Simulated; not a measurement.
# RbCuCl3: magnetic states

Aim: for RbCuCl3, compare magnetic states.

Method: DFT PBE+U, scalar-relativistic, plane waves, PAW.

## Step 1: The structure to begin with

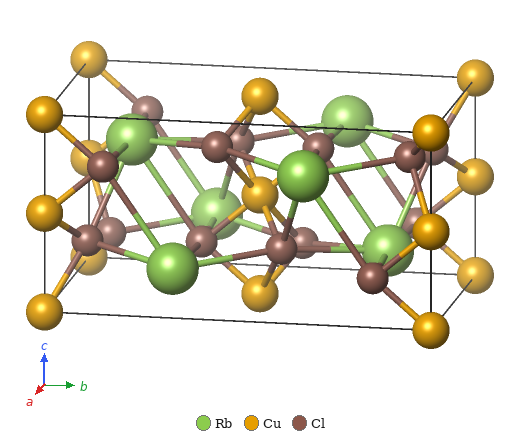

The starting structure, seen slightly off an axis (rubidium green, copper amber, chlorine brown). Atoms on the faces are drawn again on the opposite ones.

Coordinates:

```cif
data_structure
_symmetry_space_group_name_H-M 'P 1'
_symmetry_Int_Tables_number 1
_cell_length_a 6.9705
_cell_length_b 11.9286
_cell_length_c 6.1638
_cell_angle_alpha 90.000
_cell_angle_beta 90.000
_cell_angle_gamma 90.000
_cell_volume 512.51
loop_
_atom_site_label
_atom_site_type_symbol
_atom_site_fract_x
_atom_site_fract_y
_atom_site_fract_z
_atom_site_occupancy
Rb1 Rb 0.00000 0.66870 0.75000 1
Rb2 Rb 0.50000 0.83130 0.25000 1
Rb3 Rb 0.00000 0.33130 0.25000 1
Rb4 Rb 0.50000 0.16870 0.75000 1
Cu1 Cu 0.00000 0.00000 0.00000 1
Cu2 Cu 0.50000 0.50000 0.50000 1
Cu3 Cu 0.00000 0.00000 0.50000 1
Cu4 Cu 0.50000 0.50000 0.00000 1
Cl1 Cl 0.75730 0.91690 0.80280 1
Cl2 Cl 0.74270 0.58310 0.30280 1
Cl3 Cl 0.24270 0.91690 0.69720 1
Cl4 Cl 0.25730 0.58310 0.19720 1
Cl5 Cl 0.24270 0.08310 0.19720 1
Cl6 Cl 0.25730 0.41690 0.69720 1
Cl7 Cl 0.75730 0.08310 0.30280 1
Cl8 Cl 0.74270 0.41690 0.80280 1
Cl9 Cl 0.00000 0.84910 0.25000 1
Cl10 Cl 0.50000 0.65090 0.75000 1
Cl11 Cl 0.00000 0.15090 0.75000 1
Cl12 Cl 0.50000 0.34910 0.25000 1
```

The structure rests on an entry of the Crystallography Open Database; cell or positions may have been set otherwise for this series.

## Step 2: Single point: RbCuCl3, moments ++++

File input.yaml:

```yaml
crystal:
  lattice:
    - [6.9705, 0.0, 0.0]
    - [0.0, 11.9286, 0.0]
    - [0.0, 0.0, 6.1638]
  atoms:
    - { symbol: Rb, position: [0.0, 0.6687, 0.75] }
    - { symbol: Rb, position: [0.5, 0.8313, 0.25] }
    - { symbol: Rb, position: [0.0, 0.3313, 0.25] }
    - { symbol: Rb, position: [0.5, 0.1687, 0.75] }
    - { symbol: Cu, position: [0.0, 0.0, 0.0], spin: 1.0 }
    - { symbol: Cu, position: [0.5, 0.5, 0.5], spin: 1.0 }
    - { symbol: Cu, position: [0.0, 0.0, 0.5], spin: 1.0 }
    - { symbol: Cu, position: [0.5, 0.5, 0.0], spin: 1.0 }
    - { symbol: Cl, position: [0.7573, 0.9169, 0.8028] }
    - { symbol: Cl, position: [0.7427, 0.5831, 0.3028] }
    - { symbol: Cl, position: [0.2427, 0.9169, 0.6972] }
    - { symbol: Cl, position: [0.2573, 0.5831, 0.1972] }
    - { symbol: Cl, position: [0.2427, 0.0831, 0.1972] }
    - { symbol: Cl, position: [0.2573, 0.4169, 0.6972] }
    - { symbol: Cl, position: [0.7573, 0.0831, 0.3028] }
    - { symbol: Cl, position: [0.7427, 0.4169, 0.8028] }
    - { symbol: Cl, position: [0.0, 0.8491, 0.25] }
    - { symbol: Cl, position: [0.5, 0.6509, 0.75] }
    - { symbol: Cl, position: [0.0, 0.1509, 0.75] }
    - { symbol: Cl, position: [0.5, 0.3491, 0.25] }
magnetization:
  spin_polarized: true
scf:
  occupations: { method: gaussian, width: 0.02 }
output:
  forces: true
  stress: true
  populations: true
  write_density: true
  write_potential: true
  elf: true
  volumetric_format: npy
hamiltonian:
  hubbard: { sites: [{ species: Cu, l: d, u_eff: 9.0 }] }
  xc: pbe
kpoints:
  mp_grid: { grid: [4, 2, 4] }
```

Command:

```sh
$ dft run input.yaml --threads 8 --pin off --max-ram 16384MiB --backend cpu --events-out ev --progress --plain --runs-dir out
```

What it wrote, shortened:

```text
Warning: RAYON_NUM_THREADS=8 ignored (pool sized by the plan → 8); use --threads N
Rb: projections on atomic orbitals take those of the free atom [Ar 3d10] 4s2 4p6 5s1, of charge +0.00 (hamiltonian.pseudopotentials.projection_atoms); the dataset's partial waves leave at most 2.5e-6 of an orbital's norm unspanned inside its sphere
Cu: projections on atomic orbitals take those of the free atom [Ne] 3s2 3p6 3d10 4s1, of charge +0.00 (hamiltonian.pseudopotentials.projection_atoms); the dataset's partial waves leave at most 2.0e-6 of an orbital's norm unspanned inside its sphere
Cl: projections on atomic orbitals take those of the free atom [Ne] 3s2 3p5, of charge +0.00 (hamiltonian.pseudopotentials.projection_atoms); the dataset's partial waves leave at most 2.1e-7 of an orbital's norm unspanned inside its sphere
[...]
Pseudopotentials: kind: paw
Pseudopotential: Rb, paw, valence charge 9, recommended cutoff 420 eV (normal), Rb.paw
Pseudopotential: Cu, paw, valence charge 19, recommended cutoff 420 eV (normal), Cu.paw
Pseudopotential: Cl, paw, valence charge 7, recommended cutoff 420 eV (normal), Cl.paw
Functional definition: PBE
[...]
Crystal: 20 atoms, lattice volume = 512.510 Å³
Basis set: ecut = 420 eV, 10081 PW (Γ), exchange–correlation on 96×160×90 points (8 copies of the dense FFT grid, shifted against one another)
Bands: 120, of which v1, the nominal top of the filled ones, is band 98 counted from 1 (97 counted from 0)
[...]
E sigma→0 (E₀):  -52540.986463 eV
Fermi energy:    3.549445 eV
[...]
--- Forces (eV/Å), atoms counted from 1 ---
  atom   1  Rb    -0.00000000    -0.07861325     0.00000000
  atom   2  Rb    -0.00000000     0.07861325     0.00000000
  atom   3  Rb    -0.00000000     0.07861325     0.00000000
  atom   4  Rb    -0.00000000    -0.07861325     0.00000000
  atom   5  Cu    -0.00000000    -0.00000000    -0.00000000
  atom   6  Cu    -0.00000000     0.00000000     0.00000000
  atom   7  Cu    -0.00000000     0.00000000     0.00000000
  atom   8  Cu    -0.00000000     0.00000000     0.00000000
[...]
--- Stress (GPa, compression-positive) ---
        1.524483       0.000000       0.000000
        0.000000       1.382135       0.000000
        0.000000       0.000000       1.429387
  P = ⅓ Tr σ = 1.4453 GPa (14.453 kbar)
--- Band table (eV; the first three rows and the last of 36) ---
[...]
Occupation matrices written to <dir>
--- Löwdin populations: 20 sites ---
  site symbol       q [e]    m [muB]
     0     Rb      8.2317    -0.0001
     1     Rb      8.2317    -0.0001
     2     Rb      8.2317    -0.0001
     3     Rb      8.2317    -0.0001
     4     Cu     18.1099     0.4228
     5     Cu     18.1099     0.4228
     6     Cu     18.1099     0.4228
     7     Cu     18.1099     0.4228
     8     Cl      7.5165     0.1637
     9     Cl      7.5165     0.1637
    10     Cl      7.5165     0.1637
    11     Cl      7.5165     0.1637
    12     Cl      7.5165     0.1637
    13     Cl      7.5165     0.1637
    14     Cl      7.5165     0.1637
    15     Cl      7.5165     0.1637
    16     Cl      7.4325     0.2504
    17     Cl      7.4325     0.2504
    18     Cl      7.4325     0.2504
    19     Cl      7.4325     0.2504
  spilling = 0.003936 (of n_electrons = 196.000000)
```

Run time: 93 s. Hardware: 8 threads of Arm Neoverse V1, shared host; peak memory 4 GiB.

Site by site:

```csv
atom,moment in the atom's sphere (μB),Löwdin electrons
Rb1,0.00,8.23
Rb2,0.00,8.23
Rb3,0.00,8.23
Rb4,0.00,8.23
Cu5,0.48,18.11
Cu6,0.48,18.11
Cu7,0.48,18.11
Cu8,0.48,18.11
Cl9,0.11,7.52
Cl10,0.11,7.52
Cl11,0.11,7.52
Cl12,0.11,7.52
Cl13,0.11,7.52
Cl14,0.11,7.52
Cl15,0.11,7.52
Cl16,0.11,7.52
Cl17,0.18,7.43
Cl18,0.18,7.43
Cl19,0.18,7.43
Cl20,0.18,7.43
```

The Löwdin counts miss 0.77 of the 196 electrons, which the atomic orbitals do not span, so they are no charges.

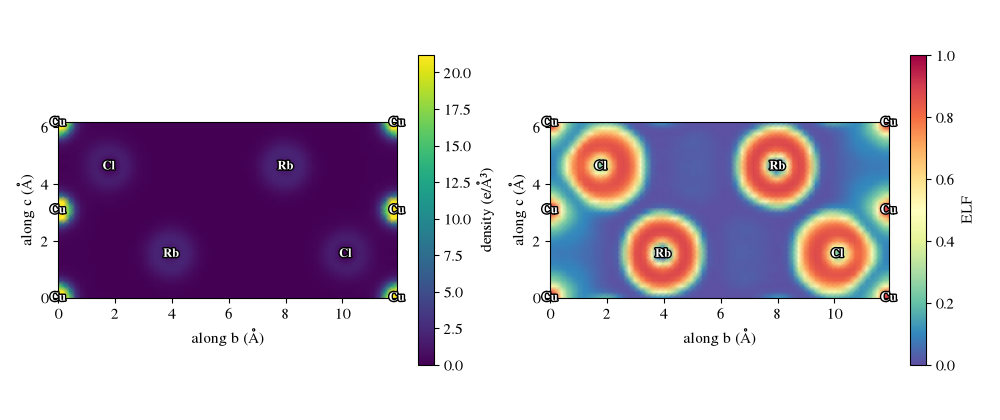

Density (left) and ELF (right) in a lattice plane of the grid's cell (edges 11.93 and 6.16 Å, at 0.000 of the third edge), which holds Rb and Cu and Cl. Only atoms in the plane are labelled; the density scale stops at 21.18 e/Å³. Both are smooth fields of the valence electrons: close to the nuclei they are not physical.

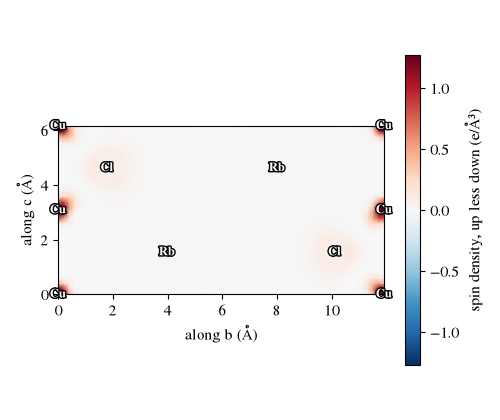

Spin density in a lattice plane of the grid's cell (edges 11.93 and 6.16 Å, at 0.000 of the third edge), which holds Rb and Cu and Cl.

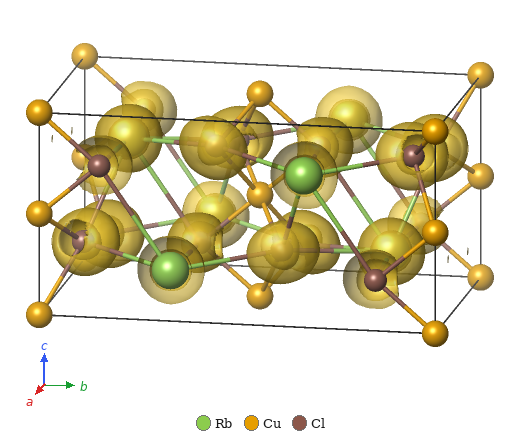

Surface of ELF = 0.84, drawn in one cell.

Maxima of ELF outside the ion cores: 0.91 beside Cl, off the lines to its neighbours, 0.8 Å from Cl; 0.90 in the shell around Cl, 0.8 Å from Cl.

## Step 3: Single point: moments +−−+

input.yaml, as its differences from that of step 2:

```diff
@@ -11,4 +11,4 @@
     - { symbol: Cu, position: [0.0, 0.0, 0.0], spin: 1.0 }
-    - { symbol: Cu, position: [0.5, 0.5, 0.5], spin: 1.0 }
-    - { symbol: Cu, position: [0.0, 0.0, 0.5], spin: 1.0 }
+    - { symbol: Cu, position: [0.5, 0.5, 0.5], spin: -1.0 }
+    - { symbol: Cu, position: [0.0, 0.0, 0.5], spin: -1.0 }
     - { symbol: Cu, position: [0.5, 0.5, 0.0], spin: 1.0 }
@@ -34,6 +34,2 @@
   populations: true
-  write_density: true
-  write_potential: true
-  elf: true
-  volumetric_format: npy
 hamiltonian:
```

Command:

```sh
$ dft run input.yaml --threads 8 --pin off --max-ram 16384MiB --backend cpu --events-out ev --progress --plain --runs-dir out
```

What it wrote, shortened:

```text
Warning: RAYON_NUM_THREADS=8 ignored (pool sized by the plan → 8); use --threads N
Rb: projections on atomic orbitals take those of the free atom [Ar 3d10] 4s2 4p6 5s1, of charge +0.00 (hamiltonian.pseudopotentials.projection_atoms); the dataset's partial waves leave at most 2.5e-6 of an orbital's norm unspanned inside its sphere
Cu: projections on atomic orbitals take those of the free atom [Ne] 3s2 3p6 3d10 4s1, of charge +0.00 (hamiltonian.pseudopotentials.projection_atoms); the dataset's partial waves leave at most 2.0e-6 of an orbital's norm unspanned inside its sphere
Cl: projections on atomic orbitals take those of the free atom [Ne] 3s2 3p5, of charge +0.00 (hamiltonian.pseudopotentials.projection_atoms); the dataset's partial waves leave at most 2.1e-7 of an orbital's norm unspanned inside its sphere
[...]
Pseudopotentials: kind: paw
[...]
        0.000000       1.355354       0.000002
        0.000000       0.000002       1.425807
  P = ⅓ Tr σ = 1.4250 GPa (14.250 kbar)
--- Band table (eV; the first three rows and the last of 36) ---
[...]
Occupation matrices written to <dir>
--- Löwdin populations: 20 sites ---
  site symbol       q [e]    m [muB]
     0     Rb      8.2317     0.0000
     1     Rb      8.2317     0.0000
     2     Rb      8.2317     0.0000
     3     Rb      8.2317     0.0000
     4     Cu     18.1099     0.4228
     5     Cu     18.1099    -0.4228
     6     Cu     18.1099    -0.4228
     7     Cu     18.1099     0.4228
     8     Cl      7.5156     0.1436
     9     Cl      7.5156    -0.1436
    10     Cl      7.5156    -0.1436
    11     Cl      7.5156     0.1436
    12     Cl      7.5156     0.1436
    13     Cl      7.5156    -0.1436
    14     Cl      7.5156    -0.1436
    15     Cl      7.5156     0.1436
    16     Cl      7.4344     0.0000
    17     Cl      7.4344     0.0000
    18     Cl      7.4344     0.0000
    19     Cl      7.4344     0.0000
  spilling = 0.003938 (of n_electrons = 196.000000)
```

It took 96 s on 8 threads of Arm Neoverse V1, shared host; peak memory 3.9 GiB.

Site by site:

| atom | moment in the atom's sphere (μB) | Löwdin electrons |
| --- | --- | --- |
| Rb1 | 0.00 | 8.23 |
| Rb2 | 0.00 | 8.23 |
| Rb3 | 0.00 | 8.23 |
| Rb4 | 0.00 | 8.23 |
| Cu5 | 0.48 | 18.11 |
| Cu6 | -0.48 | 18.11 |
| Cu7 | -0.48 | 18.11 |
| Cu8 | 0.48 | 18.11 |
| Cl9 | 0.09 | 7.52 |
| Cl10 | -0.09 | 7.52 |
| Cl11 | -0.09 | 7.52 |
| Cl12 | 0.09 | 7.52 |
| Cl13 | 0.09 | 7.52 |
| Cl14 | -0.09 | 7.52 |
| Cl15 | -0.09 | 7.52 |
| Cl16 | 0.09 | 7.52 |
| Cl17 | 0.00 | 7.43 |
| Cl18 | 0.00 | 7.43 |
| Cl19 | 0.00 | 7.43 |
| Cl20 | 0.00 | 7.43 |

The Löwdin counts miss 0.77 of the 196 electrons, which the atomic orbitals do not span, so they are no charges.

## Step 4: Single point: moments +−+−

input.yaml, as its differences from that of step 3:

```diff
@@ -12,4 +12,4 @@
     - { symbol: Cu, position: [0.5, 0.5, 0.5], spin: -1.0 }
-    - { symbol: Cu, position: [0.0, 0.0, 0.5], spin: -1.0 }
-    - { symbol: Cu, position: [0.5, 0.5, 0.0], spin: 1.0 }
+    - { symbol: Cu, position: [0.0, 0.0, 0.5], spin: 1.0 }
+    - { symbol: Cu, position: [0.5, 0.5, 0.0], spin: -1.0 }
     - { symbol: Cl, position: [0.7573, 0.9169, 0.8028] }
```

Command:

```sh
$ dft run input.yaml --threads 8 --pin off --max-ram 16384MiB --backend cpu --events-out ev --progress --plain --runs-dir out
```

What it wrote, shortened:

```text
Warning: RAYON_NUM_THREADS=8 ignored (pool sized by the plan → 8); use --threads N
Rb: projections on atomic orbitals take those of the free atom [Ar 3d10] 4s2 4p6 5s1, of charge +0.00 (hamiltonian.pseudopotentials.projection_atoms); the dataset's partial waves leave at most 2.5e-6 of an orbital's norm unspanned inside its sphere
Cu: projections on atomic orbitals take those of the free atom [Ne] 3s2 3p6 3d10 4s1, of charge +0.00 (hamiltonian.pseudopotentials.projection_atoms); the dataset's partial waves leave at most 2.0e-6 of an orbital's norm unspanned inside its sphere
Cl: projections on atomic orbitals take those of the free atom [Ne] 3s2 3p5, of charge +0.00 (hamiltonian.pseudopotentials.projection_atoms); the dataset's partial waves leave at most 2.1e-7 of an orbital's norm unspanned inside its sphere
[...]
Pseudopotentials: kind: paw
[...]
        0.000000       1.330271       0.000000
       -0.000003       0.000000       1.426628
  P = ⅓ Tr σ = 1.4274 GPa (14.274 kbar)
--- Band table (eV; the first three rows and the last of 40) ---
[...]
Occupation matrices written to <dir>
--- Löwdin populations: 20 sites ---
  site symbol       q [e]    m [muB]
     0     Rb      8.2317     0.0012
     1     Rb      8.2317    -0.0012
     2     Rb      8.2317     0.0012
     3     Rb      8.2317    -0.0012
     4     Cu     18.1131     0.4180
     5     Cu     18.1131    -0.4180
     6     Cu     18.1131     0.4180
     7     Cu     18.1131    -0.4180
     8     Cl      7.5161     0.1573
     9     Cl      7.5161    -0.1573
    10     Cl      7.5161     0.1573
    11     Cl      7.5161    -0.1573
    12     Cl      7.5161     0.1573
    13     Cl      7.5161    -0.1573
    14     Cl      7.5161     0.1573
    15     Cl      7.5161    -0.1573
    16     Cl      7.4305     0.2425
    17     Cl      7.4305    -0.2425
    18     Cl      7.4305     0.2425
    19     Cl      7.4305    -0.2425
  spilling = 0.003929 (of n_electrons = 196.000000)
```

Wall time 1.8 min (8 threads of Arm Neoverse V1, shared host); peak memory 4.1 GiB.

By site:

| atom | moment in the atom's sphere (μB) | Löwdin electrons |
| --- | --- | --- |
| Rb1 | 0.00 | 8.23 |
| Rb2 | 0.00 | 8.23 |
| Rb3 | 0.00 | 8.23 |
| Rb4 | 0.00 | 8.23 |
| Cu5 | 0.47 | 18.11 |
| Cu6 | -0.47 | 18.11 |
| Cu7 | 0.47 | 18.11 |
| Cu8 | -0.47 | 18.11 |
| Cl9 | 0.11 | 7.52 |
| Cl10 | -0.11 | 7.52 |
| Cl11 | 0.11 | 7.52 |
| Cl12 | -0.11 | 7.52 |
| Cl13 | 0.11 | 7.52 |
| Cl14 | -0.11 | 7.52 |
| Cl15 | 0.11 | 7.52 |
| Cl16 | -0.11 | 7.52 |
| Cl17 | 0.17 | 7.43 |
| Cl18 | -0.17 | 7.43 |
| Cl19 | 0.17 | 7.43 |
| Cl20 | -0.17 | 7.43 |

The Löwdin counts miss 0.77 of the 196 electrons, which the atomic orbitals do not span, so they are no charges.

(Continued in part 2 of 2.)
